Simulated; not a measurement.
## SiC (P6_3mc): C_Si-V_C (Si site 1) basal, q = +1

Wanted: the geometry of C_Si-V_C (Si site 1) basal at charge +1 in SiC (P6_3mc), and the states that it brings. We take a cell of 256 host atoms with 1 site emptied and 1 C put on a site of the host.

Calculated with an electronic-structure code; plane-wave PAW DFT, LDA; relaxation and single points of a defect supercell at fixed charge in a uniform background.

## 1. The starting structure

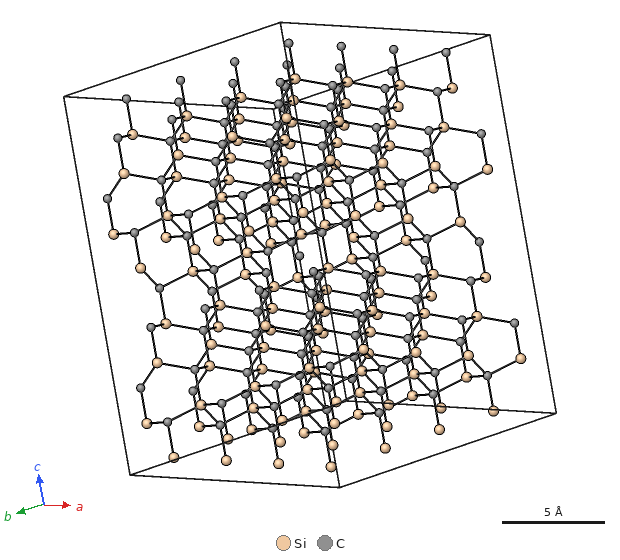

The starting structure, seen from a free direction (silicon light orange, carbon grey). Some periodic images of atoms are drawn too.

The cell holds 255 atoms: 127 Si and 128 C. Cell: a = 12.234 Å, b = 12.234 Å, c = 20.024 Å, α = 90.0°, β = 90.0°, γ = 120.0°. It derives from SiC (space group P6_3mc). Nearest the centre at fractional (0.458, 0.417, 0.484): C163 at 0.94 Å, Si147 at 2.36 Å, C103 at 2.36 Å, Si84 at 2.36 Å, C167 at 2.36 Å, C172 at 2.36 Å, Si83 at 2.36 Å, C165 at 2.95 Å. The cell carries charge +1.

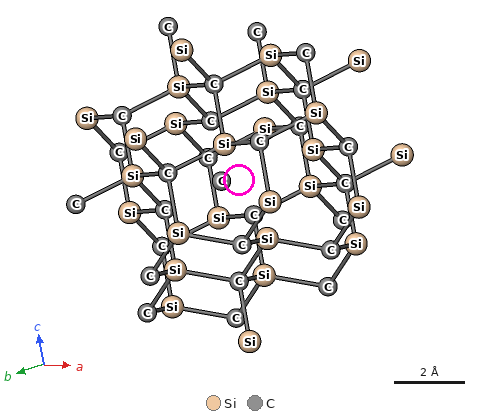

The atoms within 5 Å of the centre. A ring marks the centre wherever it is empty.

Screening for the image-charge correction: ε∞ = (7.04, 7.04, 7.36), ε0 = (10.31, 10.31, 11.01), computed on the host (DFPT, PBEsol, on the LDA cell), and a cell off the functional's own equilibrium shifts the ionic part.

The cell's shortest repeat is 12.2 Å.

The run is spin-polarised, with the moment locked to 1 μB.

## 2. Relaxation, LDA

Each atom starts 0.05 Å or so off its site in a random direction: a symmetric start keeps its symmetry, and would miss off-centre moves and Jahn–Teller distortions. Forces are taken at the zone centre alone. The cell holds 1 electron fewer than the neutral one, with a uniform background that keeps it neutral on the whole. The electron count is odd, so at least one spin is unpaired; this run locks the moment at 1 μB.

Input file qp1_M1.relax_smeared/input.yaml:

```yaml
crystal:
  lattice:
    - [12.23371356, 1.1e-07, 0.0]
    - [-6.11685688, 10.59470667, 0.0]
    - [0.0, 0.0, 20.02417634]
  atoms:
    - { symbol: Si, position: [0.0, 0.0, 0.24992372] }
    - { symbol: Si, position: [0.08333333, 0.16666667, 0.12495311] }
    - { symbol: Si, position: [0.16666667, 0.08333333, 0.37495311] }
[... 4 atom lines left out ...]
    - { symbol: C, position: [0.16666667, 0.08333333, 0.46897192] }
[... 10 atom lines left out ...]
    - { symbol: Si, position: [0.16666667, 0.33333333, 0.37495311] }
    - { symbol: Si, position: [0.0, 0.25, 0.49992372] }
[... 3 atom lines left out ...]
    - { symbol: C, position: [0.16666667, 0.33333333, 0.46897192] }
[... 15 atom lines left out ...]
    - { symbol: C, position: [0.16666667, 0.58333333, 0.46897192] }
[... 26 atom lines left out ...]
    - { symbol: Si, position: [0.41666667, 0.08333333, 0.37495311] }
    - { symbol: Si, position: [0.25, 0.0, 0.49992372] }
[... 3 atom lines left out ...]
    - { symbol: C, position: [0.41666667, 0.08333333, 0.46897192] }
[... 1 atom line left out ...]
    - { symbol: Si, position: [0.33333333, 0.16666667, 0.62495311] }
[... 8 atom lines left out ...]
    - { symbol: Si, position: [0.41666667, 0.33333333, 0.37495311] }
    - { symbol: Si, position: [0.25, 0.25, 0.49992372] }
[... 1 atom line left out ...]
    - { symbol: C, position: [0.25, 0.25, 0.34365125] }
[... 2 atom lines left out ...]
    - { symbol: Si, position: [0.33333333, 0.41666667, 0.62495311] }
[... 2 atom lines left out ...]
    - { symbol: C, position: [0.25, 0.25, 0.59365125] }
[... 5 atom lines left out ...]
    - { symbol: Si, position: [0.41666667, 0.58333333, 0.37495311] }
    - { symbol: Si, position: [0.25, 0.5, 0.49992372] }
[... 1 atom line left out ...]
    - { symbol: C, position: [0.25, 0.5, 0.34365125] }
[... 1 atom line left out ...]
    - { symbol: C, position: [0.41666667, 0.58333333, 0.46897192] }
[... 4 atom lines left out ...]
    - { symbol: C, position: [0.25, 0.5, 0.59365125] }
[... 37 atom lines left out ...]
    - { symbol: Si, position: [0.66666667, 0.33333333, 0.37495311] }
    - { symbol: Si, position: [0.5, 0.25, 0.49992372] }
[... 1 atom line left out ...]
    - { symbol: C, position: [0.5, 0.25, 0.34365125] }
[... 1 atom line left out ...]
    - { symbol: C, position: [0.66666667, 0.33333333, 0.46897192] }
[... 1 atom line left out ...]
    - { symbol: Si, position: [0.58333333, 0.41666667, 0.62495311] }
[... 2 atom lines left out ...]
    - { symbol: C, position: [0.5, 0.25, 0.59365125] }
[... 3 atom lines left out ...]
    - { symbol: Si, position: [0.5, 0.5, 0.24992372] }
[... 1 atom line left out ...]
    - { symbol: Si, position: [0.66666667, 0.58333333, 0.37495311] }
    - { symbol: C, position: [0.5, 0.5, 0.49992372] }
[... 1 atom line left out ...]
    - { symbol: C, position: [0.5, 0.5, 0.34365125] }
[... 1 atom line left out ...]
    - { symbol: C, position: [0.66666667, 0.58333333, 0.46897192] }
[... 1 atom line left out ...]
    - { symbol: Si, position: [0.58333333, 0.66666667, 0.62495311] }
[... 2 atom lines left out ...]
    - { symbol: C, position: [0.5, 0.5, 0.59365125] }
[... 6 atom lines left out ...]
    - { symbol: Si, position: [0.5, 0.75, 0.49992372] }
[... 1 atom line left out ...]
    - { symbol: C, position: [0.5, 0.75, 0.34365125] }
[... 1 atom line left out ...]
    - { symbol: C, position: [0.66666667, 0.83333333, 0.46897192] }
[... 4 atom lines left out ...]
    - { symbol: C, position: [0.5, 0.75, 0.59365125] }
[... 22 atom lines left out ...]
    - { symbol: Si, position: [0.75, 0.25, 0.49992372] }
[... 15 atom lines left out ...]
    - { symbol: Si, position: [0.75, 0.5, 0.49992372] }
[... 1 atom line left out ...]
    - { symbol: C, position: [0.75, 0.5, 0.34365125] }
[... 1 atom line left out ...]
    - { symbol: C, position: [0.91666667, 0.58333333, 0.46897192] }
[... 4 atom lines left out ...]
    - { symbol: C, position: [0.75, 0.5, 0.59365125] }
[... 6 atom lines left out ...]
    - { symbol: Si, position: [0.75, 0.75, 0.49992372] }
[... 1 atom line left out ...]
    - { symbol: C, position: [0.75, 0.75, 0.34365125] }
[... 6 atom lines left out ...]
    - { symbol: C, position: [0.75, 0.75, 0.59365125] }
[... 2 atom lines left out ...]
    - { symbol: C, position: [0.91666667, 0.83333333, 0.96897192] }
  host:
    repeats: [4, 4, 2]
    atoms:
      - { symbol: Si, position: [0.0, 0.0, 0.49984744] }
      - { symbol: Si, position: [0.33333333, 0.66666667, 0.24990622] }
      # ... 6 more atoms of the perfect host
total_charge: 1
basis:
  ecutwfc: 420
  xc_grid: 2
hamiltonian:
  xc: lda
kpoints:
  mp_grid: { grid: [1, 1, 1] }
magnetization:
  spin_polarized: true
  initial_magnetization: 1
  spin_locking: { lock_magnetization: hard }
scf:
  occupations: { method: fermi_dirac, width: 0.01 }
  max_iter: 100
output:
  forces: true
  charged_corrections:
    epsilon: [7.04, 7.04, 7.36]
    static_epsilon: [10.31, 10.31, 11.01]
    defect_position: [0.458333, 0.416667, 0.484448]
relax:
  f_tol: 0.01
  max_steps: 80
  random_displacement: { amplitude: 0.05, seed: 2701 }
checkpoint:
  write: "../qp1_M1.relax_smeared.run"
  compress: false
  write_wavefunctions: true
  write_every: 100000
```

Started as:

```bash
> dft run input.yaml --threads 12 --pin off --max-ram 56524MiB --backend cuda --events-out ev --progress --plain --runs-dir out
```

Numbers of over 12 decimals in the logs are rounded to 6 here.

What it wrote:

```text
[... repeated set-up lines and file paths are left out, and long positions are rounded to six places ...]
Engine: dft, aarch64-unknown-linux-gnu
Pseudopotentials: kind: paw
Pseudopotential: Si, paw, valence charge 4, recommended cutoff 420 eV (normal), Si.paw
Pseudopotential: C, paw, valence charge 4, recommended cutoff 420 eV (normal), C.paw
Functional definition: SPW92
  exchange = slater_x
  correlation = pw_c
[...]
Crystal: 255 atoms, lattice volume = 2595.386 Å³
Basis set: ecut = 420 eV, 50773 PW (Γ), exchange–correlation on 180×180×270 points (8 copies of the dense FFT grid, shifted against one another)
Bands: 765, of which v1, the nominal top of the filled ones, is band 510 counted from 1 (509 counted from 0)
Symmetry: 1 space group operations
k-points: 1
Non-local potential: Si, projectors of the file, l = 0: 2, l = 1: 2, l = 2: 2
Non-local potential: C, projectors of the file, l = 0: 2, l = 1: 2, l = 2: 1
PAW form: soft (Blöchl's): semilocal exchange-correlation on the pseudo side does not see the compensation charge
PAW frozen core: Si, regenerated for the run's functional, and the local potential with it (the file was generated under x = pbe(κ = 0.804, μ = 0.219515), c = pbe(β = 0.066725))
PAW frozen core: C, regenerated for the run's functional, and the local potential with it (the file was generated under x = pbe(κ = 0.804, μ = 0.219515), c = pbe(β = 0.066725))
PAW one-centre angular grid: Si, 110 points (default); XC on 64 Gauss nodes
PAW one-centre angular grid: C, 110 points (default); XC on 64 Gauss nodes
Initial density: superposition of atomic densities (chi_scale 0.1, normalization cell)
Starting moments: Σ|m| = 1 μB on 255 of 255 sites
Initial wavefunctions: pseudopotential atomic-orbital guess
[...]
Functional: x = slater, c = lda
SCF iter   1: F=—  HF=-108707.058708 eV  |F-HF|=—  |Δ(HF+E_count)|=         —  Δρ=7.90e-2 (↑7.88e-2 ↓7.90e-2)  dr2=7.84e2  dr2_m=1.63e-1  M=1.000 μB ∫|m|=1.024 μB  β_m=0.30  ethr=3.10e-3  ⟨swp⟩=5.0  Hψ=6300  notcnv=0  defer=454
preconditioner: auto → Resta (q_TF=auto, 2.335 Å⁻¹)  ε∞=4.2  [insulator: Δε(μ)=0.710 eV  Ē_g=12.934 eV  σ=0.010 eV  W_gap=1.00  n_scr=548 (ndim 8)  ℏωp=23.3 eV  f_vac=0.000  D(μ)=0.00/eV (n_scr^D=0)  ε∞_Penn≈4.2]
spin=Collinear: Resta preconditioning applied to the charge; magnetization (m = ρ↑ − ρ↓) channel mixes plain (no charge-response kernel on spin).
SCF iter   2: F=—  HF=-108533.867326 eV  |F-HF|=—  |Δ(HF+E_count)|=    1.73e2  Δρ=4.32e-2 (↑4.31e-2 ↓4.32e-2)  dr2=2.32e2  dr2_m=1.03e-1  M=1.000 μB ∫|m|=1.025 μB  β_m=0.47  ethr=3.10e-3  ⟨swp⟩=3.0  Hψ=2785  notcnv=0  defer=502
[...]
SCF iter  10: F=-108459.397774 eV  HF=-108459.397774 eV  |F-HF|=2.58e-7  |Δ(HF+E_count)|=   1.18e-7  Δρ=1.57e-6 (↑1.57e-6 ↓1.53e-6)  dr2=3.85e-7  dr2_m=9.63e-9  M=1.000 μB ∫|m|=1.084 μB  ethr=2.45e-10  ⟨swp⟩=3.0  Hψ=3216  notcnv=0
SCF 1 converged in 10 iterations: F = -108459.397774 eV  dr2 = 3.85e-7
  greatest PAW one-centre occupation: 0.672 electrons in one spin orbital (limit 2), on the C atom at site 162 (counted from 0), in its partial waves of l = 0
relax step   1: F+E_penalty+E_count = -108459.39777407 eV  Δ(F+E_penalty+E_count) = +0.000e0 eV  max|allowed force component| = 3.451e0 eV/Å  Δτ_max = 0.0000 Å  (10 SCF iters, dr2 threshold 2.50e-6 eV, accepted)
[...]
Starting moments: Σ|m| = 1 μB on 255 of 255 sites; this step starts from the density that it was given
[...]
iter 1 solved again at ethr=1.82e-4 eV; its pass at ethr=3.10e-3 eV (dr2=1.86e0 eV) is discarded
SCF iter   1: F=—  HF=-108466.558170 eV  |F-HF|=—  |Δ(HF+E_count)|=         —  Δρ=4.15e-3 (↑4.15e-3 ↓3.70e-3)  dr2=1.86e0  dr2_m=5.48e-2  M=1.000 μB ∫|m|=1.088 μB  β_m=0.30  ethr=1.82e-4  ⟨swp⟩=1.5  Hψ=7344  notcnv=0  defer=423
[...]
SCF 2 converged in 6 iterations: F = -108465.999527 eV  dr2 = 9.69e-6
[...]
SCF 3 converged in 7 iterations: F = -108469.425062 eV  dr2 = 8.75e-7
[...]
SCF 4 converged in 6 iterations: F = -108469.565181 eV  dr2 = 4.26e-6
[...]
SCF 5 converged in 6 iterations: F = -108469.589691 eV  dr2 = 5.95e-7
[...]
SCF 6 converged in 6 iterations: F = -108469.600150 eV  dr2 = 1.22e-7
[...]
SCF 7 converged in 6 iterations: F = -108469.600347 eV  dr2 = 1.72e-9
[...]
SCF converged after 6 iterations
[...]
- { symbol: C, position: [0.833122, 0.166256, 0.219244] }
    - { symbol: C, position: [0.917580, 0.084164, 0.468926] }
    - { symbol: Si, position: [0.750867, 0.001749, 0.750139] }
    - { symbol: Si, position: [0.834290, 0.168604, 0.624971] }
    - { symbol: Si, position: [0.917185, 0.084285, 0.874939] }
    - { symbol: Si, position: [0.750158, 0.000329, 0.999953] }
    - { symbol: C, position: [0.751089, 0.002199, 0.593743] }
    - { symbol: C, position: [0.750538, 0.001093, 0.843780] }
    - { symbol: C, position: [0.834165, 0.168346, 0.718849] }
    - { symbol: C, position: [0.916867, 0.083770, 0.969078] }
    - { symbol: Si, position: [0.749748, 0.249596, 0.249862] }
    - { symbol: Si, position: [0.833172, 0.416673, 0.125169] }
    - { symbol: Si, position: [0.916571, 0.333148, 0.374703] }
    - { symbol: Si, position: [0.749228, 0.250231, 0.500092] }
    - { symbol: C, position: [0.749991, 0.250049, 0.093884] }
    - { symbol: C, position: [0.749571, 0.249654, 0.343888] }
    - { symbol: C, position: [0.832861, 0.416584, 0.219731] }
    - { symbol: C, position: [0.916923, 0.333868, 0.468869] }
    - { symbol: Si, position: [0.750499, 0.251506, 0.749664] }
    - { symbol: Si, position: [0.833910, 0.418155, 0.624915] }
    - { symbol: Si, position: [0.916997, 0.334010, 0.874754] }
    - { symbol: Si, position: [0.750135, 0.250381, 0.999863] }
    - { symbol: C, position: [0.750394, 0.251713, 0.593394] }
    - { symbol: C, position: [0.750246, 0.250841, 0.843423] }
    - { symbol: C, position: [0.833809, 0.418059, 0.718767] }
    - { symbol: C, position: [0.916771, 0.333556, 0.968957] }
    - { symbol: Si, position: [0.749137, 0.499830, 0.250618] }
    - { symbol: Si, position: [0.832996, 0.666309, 0.125054] }
    - { symbol: Si, position: [0.915413, 0.582579, 0.375221] }
    - { symbol: Si, position: [0.744235, 0.500298, 0.501057] }
    - { symbol: C, position: [0.749754, 0.499769, 0.093860] }
    - { symbol: C, position: [0.747896, 0.499884, 0.345357] }
    - { symbol: C, position: [0.832628, 0.665907, 0.219438] }
    - { symbol: C, position: [0.912637, 0.582306, 0.469299] }
    - { symbol: Si, position: [0.749921, 0.501267, 0.749108] }
    - { symbol: Si, position: [0.834225, 0.668576, 0.625216] }
    - { symbol: Si, position: [0.916755, 0.583902, 0.874683] }
    - { symbol: Si, position: [0.750010, 0.500198, 0.999841] }
    - { symbol: C, position: [0.750629, 0.501613, 0.593832] }
    - { symbol: C, position: [0.749897, 0.500690, 0.843062] }
    - { symbol: C, position: [0.834004, 0.668174, 0.718982] }
    - { symbol: C, position: [0.916607, 0.583460, 0.968904] }
    - { symbol: Si, position: [0.748957, 0.748407, 0.250669] }
    - { symbol: Si, position: [0.832898, 0.916069, 0.125041] }
    - { symbol: Si, position: [0.915079, 0.831385, 0.374977] }
    - { symbol: Si, position: [0.748771, 0.751866, 0.501363] }
    - { symbol: C, position: [0.749591, 0.749534, 0.093948] }
    - { symbol: C, position: [0.747684, 0.747280, 0.345103] }
    - { symbol: C, position: [0.832277, 0.915204, 0.219445] }
    - { symbol: C, position: [0.915220, 0.831833, 0.469154] }
    - { symbol: Si, position: [0.750930, 0.751671, 0.749897] }
    - { symbol: Si, position: [0.834813, 0.919389, 0.625418] }
    - { symbol: Si, position: [0.917138, 0.834290, 0.874871] }
    - { symbol: Si, position: [0.750002, 0.750193, 0.999930] }
    - { symbol: C, position: [0.751771, 0.753069, 0.594320] }
    - { symbol: C, position: [0.750451, 0.751061, 0.843599] }
    - { symbol: C, position: [0.834406, 0.918678, 0.719178] }
    - { symbol: C, position: [0.916753, 0.833697, 0.969041] }
```

Run time: 15 s. Hardware: 1 × NVIDIA GB200 with 12 threads of Arm Neoverse V2, shared host; peak memory 3.4 GiB; 52 s of CPU time.

The steps of the relaxation:

| step | energy less that of the first step (eV) | largest force component (eV/Å) |
| --- | --- | --- |
| 1 | 0.0000 | 3.4510 |
| 2 | -6.6018 | 2.2639 |
| 3 | -10.0273 | 1.1173 |
| 4 | -10.1674 | 0.7205 |
| 5 | -10.1919 | 0.2140 |
| 6 | -10.2024 | 0.0364 |
| 7 | -10.2026 | 0.0090 |

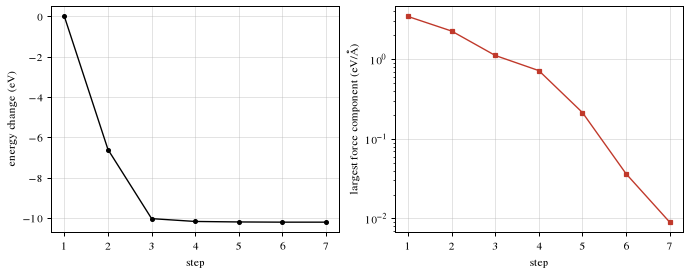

Energy and largest force along the relaxation.

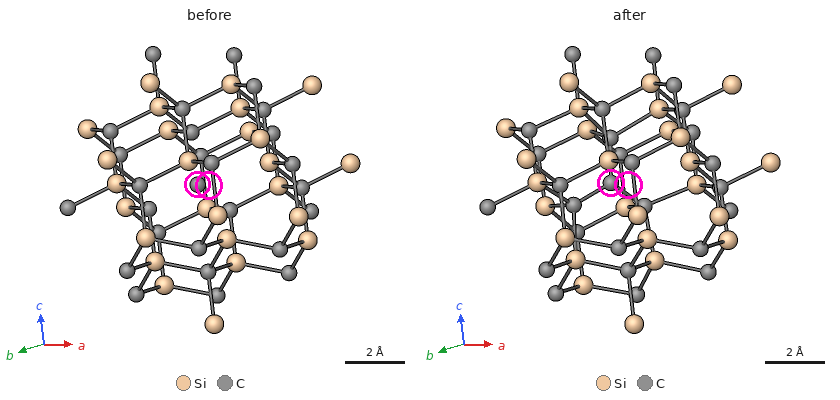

Before and after: the atoms that start within 5 Å of the centre. C163, which moves most, is ringed if it is among them. A ring with no atom in it marks the empty centre.

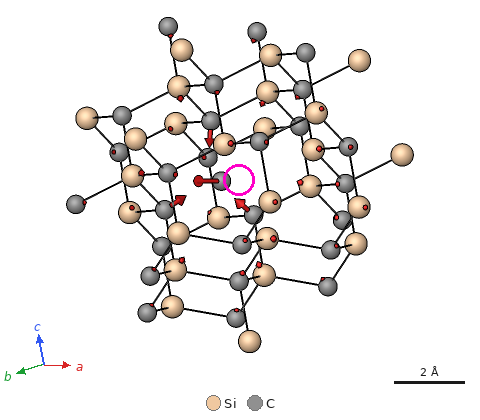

Displacements in the relaxation from the typed sites near the centre, exaggerated, the mean shift taken out; the longest in the cell stands for 0.50 Å. A ring marks the centre wherever it is empty.

The atoms that moved most (Å, from the sites as typed, ahead of the random displacement, the mean shift of all atoms taken out):

| atom | dx | dy | dz | length |
| --- | --- | --- | --- | --- |
| C163 | 0.000 | 0.467 | 0.188 | 0.504 |
| C167 | -0.203 | -0.057 | 0.115 | 0.240 |
| C103 | 0.203 | -0.057 | 0.115 | 0.240 |
| C172 | 0.000 | 0.088 | -0.203 | 0.221 |
| Si98 | 0.047 | -0.029 | 0.062 | 0.083 |
| Si162 | -0.047 | -0.029 | 0.062 | 0.083 |
| Si89 | 0.026 | 0.041 | -0.063 | 0.080 |
| Si153 | -0.026 | 0.041 | -0.063 | 0.080 |

The largest force component ends at 0.0090 eV/Å, within the tolerance of 0.01 eV/Å. The energy fell by 10.20 eV, counted from the randomly displaced start.

Neighbours of the ideal centre at the end:

| atom | distance (Å) |
| --- | --- |
| C163 | 1.442 |
| C167 | 2.175 |
| C103 | 2.175 |
| C172 | 2.210 |
| Si147 | 2.395 |
| Si84 | 2.396 |
| Si83 | 2.412 |
| C165 | 2.903 |

Among the atoms that came to bonding distance: C103–C163 1.54 Å (from 1.87); C167–C163 1.54 Å (from 1.87); C172–C163 1.53 Å (from 1.88).

(Part 1 of 2 ends here.)

[Logs are printed without paths, hosts, clocks, repeated set-up lines and the standing remarks that a program may print on its own settings, such as how far it seeks lower states.]

[Hosts, paths, dates, database ids (printed as entryN), source tags and the programs' standing remarks are cut or masked in the printed files.]

[A defect's name tells the site on which it was built; relaxed atoms can leave that site.]

[For some hosts the program warned that the k-mesh of the response run may be too coarse for force constants and the static dielectric constant; such warnings are not shown here.]
